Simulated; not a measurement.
**Run report: HfNCl, band-structure calculation (part 1 of 2)**

The run: band-structure calculation of HfNCl (R-3m, 6 atoms in the cell). Method and program: DFT, PBE with spin-orbit coupling, plane waves, PAW.

The structure derives from a Materials Project entry. The geometry comes from this level: r2scan-rvv10. Figures and captions count atoms from 1; the log counts them from 0 in places.

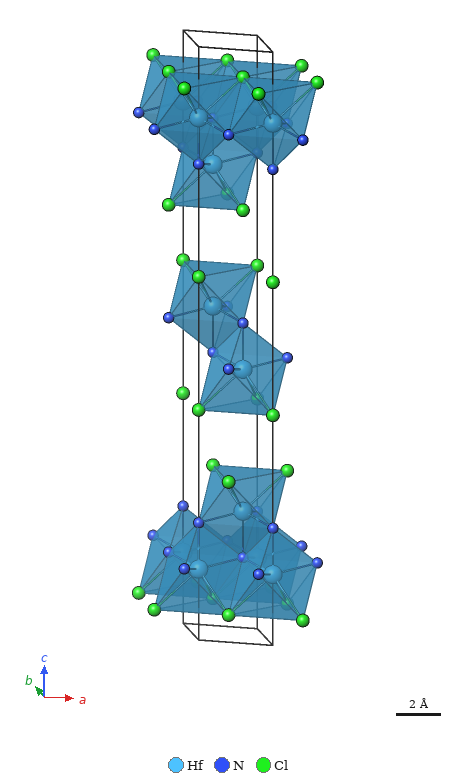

*The structure (polyhedral view of the cell 3 times as large as that of the calculation, set on its symmetry axes, seen slightly off an axis; polyhedra are completed across the faces of the cell). An atom can appear more than once, as a periodic image.*

## The input
```yaml
crystal:
  lattice:
    - [1.7825774765, 1.0291715859, 9.2255913327]
    - [-1.7825774765, 1.0291715859, 9.2255913327]
    - [0.0, -2.0583431718, 9.2255913327]
  atoms:
    - { symbol: Hf, position: [0.8803854431, 0.8803854431, 0.8803854431] }
    - { symbol: Hf, position: [0.1196145569, 0.1196145569, 0.1196145569] }
    - { symbol: "N", position: [0.8024363106, 0.8024363106, 0.8024363106] }
    - { symbol: "N", position: [0.1975636894, 0.1975636894, 0.1975636894] }
    - { symbol: Cl, position: [0.6121802451, 0.6121802451, 0.6121802451] }
    - { symbol: Cl, position: [0.3878197549, 0.3878197549, 0.3878197549] }
kpoints:
  mp_grid: { grid: [8, 8, 8] }
  band_path:
    path:
      - [0.0, 0.0, 0.0]
      - [0.5, 0.5, 0.5]
      - [0.8250368147, 0.1749631853, 0.5]
      - [0.5, -0.1749631853, 0.1749631853]
      - [0.5, 0.0, 0.0]
      - [0.3374815926, -0.3374815926, 0.0]
      - [0.6625184074, 0.0, 0.3374815926]
      - [0.5, 0.0, 0.5]
      - [-0.023438, 0.304688, -0.354167]
    npoints: 1
hamiltonian:
  xc: pbe
scf:
  occupations: { method: fixed }
  n_extra_bands: 10
magnetization:
  noncollinear: true
  spin_orbit: true
output:
  forces: true
  stress: true
  eigenvalues: true
  write_density: true
  write_potential: true
  elf: true
  volumetric_format: npy
```

Machine: 4 threads of Arm Neoverse V1, 24 GiB of memory available, shared host.

Launched with:
```bash
dft run input.yaml --threads 4 --pin off --max-ram 5529MiB --backend cpu --events-out ev --progress --plain --runs-dir out
```

## The program's output
```
basis.fft_grid_basis auto: the FFT boxes are laid along the combinations [[1, -1, 0], [0, 1, 0], [0, -1, 1]] of the cell's own vectors, 3.565, 9.452 and 3.565 Å long. The dense box has 24×64×24 points. Along the cell's own vectors, as sized, it would have 64×64×64, 7.11 times as many. Of the 12 symmetry operations that the crystal satisfies within crystal.symmetry.tolerance (time reversal apart; of a slab, those that keep its plane) the dense box along the cell's own vectors carries 12, and the one as laid loses 8 of those. basis.fft_grid_basis: typed keeps the cell's own vectors: state it where this run's energies or levels are differenced outside the engine with another run's, or held beside a run that keeps those vectors. Those combinations have planes normal to reciprocal vector 3, as the cell's own vectors have. Each planar average written beside output.write_density, output.write_potential has a row for each plane of the box: 24. The volumetric files lie along those combinations, not along the cell's own vectors: a cube or XSF file states them, and fields.json those of NumPy files.
scf.n_extra_bands = 10 over 76 filled bands (N_el = 76.0): the run solves 86 bands
Engine: dft, aarch64-unknown-linux-gnu
Pseudopotentials: kind: paw_fr
Pseudopotential: Hf, paw_fr, valence charge 26, recommended cutoff 420 eV (normal), Hf.paw#standard-fr
Pseudopotential: N, paw_fr, valence charge 5, recommended cutoff 420 eV (normal), N.paw#standard-fr
Pseudopotential: Cl, paw_fr, valence charge 7, recommended cutoff 420 eV (normal), Cl.paw#standard-fr
Functional definition: PBE
  parameter kappa = 0.804
  parameter beta = 0.06672455060314922
  exchange = pbe_x(kappa = kappa, mu = beta*pi^2/3)
  correlation = pbe_c(beta = beta)
non-collinear run that drives no moment, with spin-orbit: no starting moment large enough to seed its density (crystal.atoms[].spin), no starting occupations that ask for one, no magnetisation constraint and no magnetic field, so the semilocal B_xc is pinned to zero
Crystal: 6 atoms, lattice volume = 101.550 Å³
Basis set: ecut = 420 eV, 1957 PW (Γ), FFT grids on a1−a2, a2, −a2+a3, exchange–correlation on 48×128×48 points (8 copies of the dense FFT grid, shifted against one another)
Bands: 86, of which v1, the nominal top of the filled ones, is band 76 counted from 1 (75 counted from 0)
Symmetry: 12 space group operations + 12 with time reversal
Magnetic group: BNS 166.98 (UNI 1328), of the structure as read, at distance tolerance 4.7e-5 Å
k-points: 65 of 512
Projection manifold: j_resolved (fully-relativistic pseudo-atomic orbitals)
Non-local potential: Hf, projectors of the file, l = 0: 3, l = 1: 4, l = 2: 4, l = 3: 6
Non-local potential: N, projectors of the file, l = 0: 2, l = 1: 4, l = 2: 2
Non-local potential: Cl, projectors of the file, l = 0: 2, l = 1: 4, l = 2: 4
PAW form: soft (Blöchl's): semilocal exchange-correlation on the pseudo side does not see the compensation charge
PAW one-centre angular grid: Hf, 590 points (default); XC on 64 Gauss nodes
PAW one-centre angular grid: N, 110 points (default); XC on 64 Gauss nodes
PAW one-centre angular grid: Cl, 110 points (default); XC on 64 Gauss nodes
Initial density: superposition of atomic densities (chi_scale 0.1, normalization cell, long waves 94 % of neutral atoms (reshape's long-wave potential 1.94 eV rms, cloud 2.77 Å wide))
Initial wavefunctions: pseudopotential atomic-orbital guess
Functional: x = pbe(κ = 0.804, μ = 0.2195149727645171), c = pbe(β = 0.06672455060314922)
SCF iter   1: F=—  HF=-34430.856093 eV  |F-HF|=—  |Δ(HF+E_count)|=         —  Δρ=1.60e-1  dr2=1.42e2  dr2_m=0.00e0 (ungated)  ethr=3.10e-3  |M|=0.00e0 ∫|m|=0.00e0 μB  |m|>n=0.0e0 m-floor=0.0e0 τ_xc=0.0e0  β_m=0.30  ⟨swp⟩=5.1  Hψ=11038  notcnv=0  defer=334
preconditioner: auto → Resta (q_TF=auto, 2.600 Å⁻¹)  ε∞=5.9  [insulator: Δε(μ)=0.018 eV  Ē_g=12.946 eV  n_scr=36 (ndim 8)  ℏωp=28.5 eV  f_vac=0.112  ε∞_Penn≈5.9]
spin=Noncollinear: Resta preconditioning applied to the charge; magnetization (m_x, m_y, m_z) channels mix plain (no charge-response kernel on spin).
SCF iter   2: F=—  HF=-34419.167282 eV  |F-HF|=—  |Δ(HF+E_count)|=    1.17e1  Δρ=4.69e-2  dr2=5.78e0  dr2_m=0.00e0 (ungated)  ethr=3.10e-3  |M|=0.00e0 ∫|m|=0.00e0 μB  |m|>n=0.0e0 m-floor=0.0e0 τ_xc=0.0e0  β_m=0.33  ⟨swp⟩=3.9  Hψ=6152  notcnv=0  defer=382
SCF iter   3: F=—  HF=-34418.291909 eV  |F-HF|=—  |Δ(HF+E_count)|=   8.75e-1  Δρ=3.10e-2  dr2=1.87e0  dr2_m=0.00e0 (ungated)  ethr=3.10e-3  |M|=0.00e0 ∫|m|=0.00e0 μB  |m|>n=0.0e0 m-floor=0.0e0 τ_xc=0.0e0  β_m=0.48  ⟨swp⟩=2.0  Hψ=3786  notcnv=0  defer=280
SCF iter   4: F=—  HF=-34417.880646 eV  |F-HF|=—  |Δ(HF+E_count)|=   4.11e-1  Δρ=1.17e-2  dr2=2.18e-1  dr2_m=0.00e0 (ungated)  ethr=2.47e-3  |M|=0.00e0 ∫|m|=0.00e0 μB  |m|>n=0.0e0 m-floor=0.0e0 τ_xc=0.0e0  β_m=0.55  ⟨swp⟩=2.6  Hψ=3964  notcnv=0  defer=380
SCF iter   5: F=—  HF=-34417.847892 eV  |F-HF|=—  |Δ(HF+E_count)|=   3.28e-2  Δρ=4.79e-3  dr2=2.04e-2  dr2_m=0.00e0 (ungated)  ethr=2.87e-4  |M|=0.00e0 ∫|m|=0.00e0 μB  |m|>n=0.0e0 m-floor=0.0e0 τ_xc=0.0e0  β_m=0.76  ⟨swp⟩=3.2  Hψ=5369  notcnv=0  defer=390
SCF iter   6: F=—  HF=-34417.852642 eV  |F-HF|=—  |Δ(HF+E_count)|=   4.75e-3  Δρ=2.10e-3  dr2=3.15e-3  dr2_m=0.00e0 (ungated)  ethr=2.69e-5  |M|=0.00e0 ∫|m|=0.00e0 μB  |m|>n=0.0e0 m-floor=0.0e0 τ_xc=0.0e0  β_m=0.64  ⟨swp⟩=2.0  Hψ=5293  notcnv=0  defer=390
SCF iter   7: F=—  HF=-34417.850536 eV  |F-HF|=—  |Δ(HF+E_count)|=   2.11e-3  Δρ=5.51e-4  dr2=2.98e-4  dr2_m=0.00e0 (ungated)  ethr=4.15e-6  |M|=0.00e0 ∫|m|=0.00e0 μB  |m|>n=0.0e0 m-floor=0.0e0 τ_xc=0.0e0  β_m=0.82  ⟨swp⟩=2.1  Hψ=5277  notcnv=0  defer=390
SCF iter   8: F=—  HF=-34417.851070 eV  |F-HF|=—  |Δ(HF+E_count)|=   5.34e-4  Δρ=2.37e-4  dr2=8.40e-5  dr2_m=0.00e0 (ungated)  ethr=3.92e-7  |M|=0.00e0 ∫|m|=0.00e0 μB  |m|>n=0.0e0 m-floor=0.0e0 τ_xc=0.0e0  β_m=0.91  ⟨swp⟩=2.0  Hψ=5196  notcnv=0  defer=390
SCF iter   9: F=—  HF=-34417.851273 eV  |F-HF|=—  |Δ(HF+E_count)|=   2.03e-4  Δρ=5.87e-5  dr2=8.12e-6  dr2_m=0.00e0 (ungated)  ethr=1.11e-7  |M|=0.00e0 ∫|m|=0.00e0 μB  |m|>n=0.0e0 m-floor=0.0e0 τ_xc=0.0e0  β_m=0.96  ⟨swp⟩=2.0  Hψ=4624  notcnv=0  defer=388
SCF iter  10: F=—  HF=-34417.851278 eV  |F-HF|=—  |Δ(HF+E_count)|=   5.05e-6  Δρ=2.55e-5  dr2=8.93e-7  dr2_m=0.00e0 (ungated)  ethr=1.07e-8  |M|=0.00e0 ∫|m|=0.00e0 μB  |m|>n=0.0e0 m-floor=0.0e0 τ_xc=0.0e0  β_m=0.98  ⟨swp⟩=2.1  Hψ=4628  notcnv=0  defer=388
SCF iter  11: F=-34417.851279 eV  HF=-34417.851279 eV  |F-HF|=6.59e-8  |Δ(HF+E_count)|=   3.62e-7  Δρ=7.25e-6  dr2=9.46e-8  dr2_m=0.00e0 (ungated)  ethr=1.32e-10  |M|=0.00e0 ∫|m|=0.00e0 μB  |m|>n=0.0e0 m-floor=0.0e0 τ_xc=0.0e0  ⟨swp⟩=16.1  Hψ=26355  notcnv=0
SCF 1 converged in 11 iterations: F = -34417.851279 eV  dr2 = 9.46e-8
  greatest PAW one-centre occupation: 0.999 electrons in one spin orbital (limit 2), on the Hf atom at site 1 (counted from 0), in its partial waves of l = 0
```

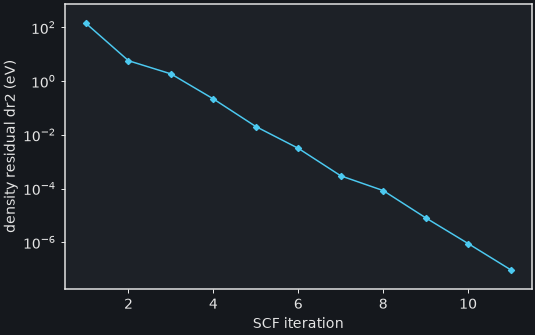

*Convergence of the self-consistent field: density residual dr2 against the SCF iteration.*

The residual falls at every step.

```
NSCF: frozen V_eff on 9 k-points
SCF converged after 11 iterations
Magnetization: |M| = 0.0000 μB,  M = (+0.0000, +0.0000, +0.0000) μB
Absolute magnetization: 0.0000 μB (∫|m|)
  site 0: m = (+0.0000, +0.0000, +0.0000) μB, |m| = 0.0000 μB  (R = 0.87 Å)
  site 1: m = (+0.0000, +0.0000, +0.0000) μB, |m| = 0.0000 μB  (R = 0.87 Å)
  site 2: m = (+0.0000, +0.0000, +0.0000) μB, |m| = 0.0000 μB  (R = 0.87 Å)
  site 3: m = (+0.0000, +0.0000, +0.0000) μB, |m| = 0.0000 μB  (R = 0.87 Å)
  site 4: m = (+0.0000, +0.0000, +0.0000) μB, |m| = 0.0000 μB  (R = 1.13 Å)
  site 5: m = (+0.0000, +0.0000, +0.0000) μB, |m| = 0.0000 μB  (R = 1.13 Å)
Free energy (F): -34417.851279 eV
Harris-Foulkes:  -34417.851279 eV  (|F-HF|=6.59e-8)
Internal energy: -34417.851279 eV  (E = F + TS)
E sigma→0 (E₀):  -34417.851279 eV
Fermi energy:    10.924154 eV
--- Per-component energies (eV) ---
  E_band       = -260.180257
  E_kinetic    = 1432.046830
  E_local      = -19709.311793  (includes V_loc(G=0)·N_el)
  E_nonlocal   = -2340.938948
  E_hartree    = 9236.191268
  E_xc         = -935.570213
  E_vxc        = -931.450700  (∫ρ·V_xc dr)
  E_paw        = -15464.609258  (= ΣΔE_a)
  E_vpaw       = 2817.099325  (= ΣTr[D̂ρ^β])
  E_aug_tail   = 0.000375  (compensation charges beyond the density's cutoff)
  E_ewald      = -6635.659540
  E_smearing   = -0.000000  (= −TS)
  E_closure    = -0.000000  (closes the sum)
  Σ components = -34417.851279   (vs F -34417.851279, Δ=0.00e0)
--- Forces (eV/Å), atoms counted from 1 ---
  atom   1  Hf    -0.00000000    -0.00000000     0.09059220
  atom   2  Hf     0.00000000     0.00000000    -0.09059220
  atom   3  N     -0.00000000    -0.00000000    -0.06546707
  atom   4  N      0.00000000     0.00000000     0.06546707
  atom   5  Cl    -0.00000000     0.00000000     0.06312794
  atom   6  Cl     0.00000000     0.00000000    -0.06312794
  max |Σ_I F_I| component: 0.00e0 eV/Å
--- Stress (GPa, compression-positive) ---
        3.527427       0.000000      -0.000000
        0.000000       3.527427      -0.000000
       -0.000000      -0.000000       3.328069
  P = ⅓ Tr σ = 3.4610 GPa (34.610 kbar)
--- Band table (eV; the first three rows and the last of 65) ---
  k-point 0: bands = ["-50.0759", "-50.0759", "-50.0558", "-50.0558", "-24.4550", "-24.4550", "-24.3683", "-24.3683", "-16.9484", "-16.9484", "-16.6766", "-16.6766", "-16.6257", "-16.6257", "-16.5962", "-16.5962", "-4.4616", "-4.4616", "-4.0447", "-4.0447", "-2.7909", "-2.7909", "-2.1920", "-2.1920", "-0.9385", "-0.9385", "-0.9380", "-0.9380", "-0.9354", "-0.9354", "-0.9254", "-0.9254", "-0.8617", "-0.8617", "-0.7477", "-0.7477", "0.7787", "0.7787", "0.8015", "0.8015", "0.8070", "0.8070", "0.8081", "0.8081", "0.8167", "0.8167", "0.8217", "0.8217", "0.8666", "0.8666", "0.9470", "0.9470", "6.4445", "6.4445", "6.8193", "6.8193", "6.8254", "6.8254", "7.3927", "7.3927", "7.4692", "7.4692", "7.6620", "7.6620", "8.1409", "8.1409", "9.3474", "9.3474", "9.3950", "9.3950", "9.4827", "9.4827", "9.4943", "9.4943", "10.9242", "10.9242", "14.1942", "14.1942", "14.2986", "14.2986", "14.7636", "14.7636", "15.2090", "15.2090", "15.5223", "15.5223"]
  k-point 1: bands = ["-50.0737", "-50.0737", "-50.0550", "-50.0550", "-24.4602", "-24.4602", "-24.3796", "-24.3796", "-16.9513", "-16.9513", "-16.7253", "-16.7253", "-16.6440", "-16.6440", "-16.6163", "-16.6163", "-4.3249", "-4.3249", "-3.9625", "-3.9625", "-2.7256", "-2.7256", "-2.1269", "-2.1269", "-0.9390", "-0.9390", "-0.9381", "-0.9381", "-0.9340", "-0.9340", "-0.9250", "-0.9250", "-0.8629", "-0.8629", "-0.7508", "-0.7508", "0.7789", "0.7789", "0.8005", "0.8005", "0.8060", "0.8060", "0.8095", "0.8095", "0.8166", "0.8166", "0.8215", "0.8215", "0.8649", "0.8649", "0.9425", "0.9425", "6.4139", "6.4139", "6.5271", "6.5271", "6.9312", "6.9312", "7.1786", "7.1786", "7.6653", "7.6653", "7.8333", "7.8333", "8.4892", "8.4892", "8.8912", "8.8912", "9.1190", "9.1190", "9.2331", "9.2331", "9.4752", "9.4752", "10.7467", "10.7467", "14.3352", "14.3352", "14.4086", "14.4086", "14.8512", "14.8512", "15.4780", "15.4780", "15.8930", "15.8930"]
```

The run behind this (6 atoms in its input) needed 51 s (wall time) on 4 threads of Arm Neoverse V1. The machine was shared with other jobs. The program was a development build.
